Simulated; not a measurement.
# MnF₃: which moments are parallel?

MnF₃ (space group C2/m, No. 12). Collinear spins, PBEsol+U. Red arrows stand for moments up, blue ones for moments down; the arrows' direction in space is only a way to draw them. Other atoms are drawn small. Thin lines mark a cell that repeats in the calculation.

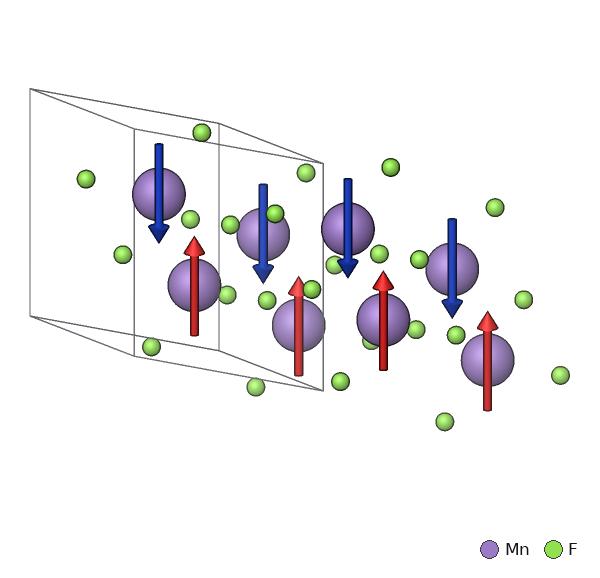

The Mn atoms carry 3.32 μB each, as the program attributes them to the atoms. Counted once each, as many moments point up as down, so the order is antiferromagnetic; the picture shows some atoms more than once. Seen from any one Mn atom, the one Mn at 3.01 Å is antiparallel; both Mn at 3.13 Å are antiparallel; both Mn at 4.77 Å are parallel. Whether this order is the lowest in energy takes runs of other orders to tell.

Measured cost: 28 s on 4 threads of Arm Neoverse V1, shared host (SCF, PBEsol+U, spin-polarised, MnF3, 8 atoms, k-mesh 6×6×6, cutoff 420 eV).
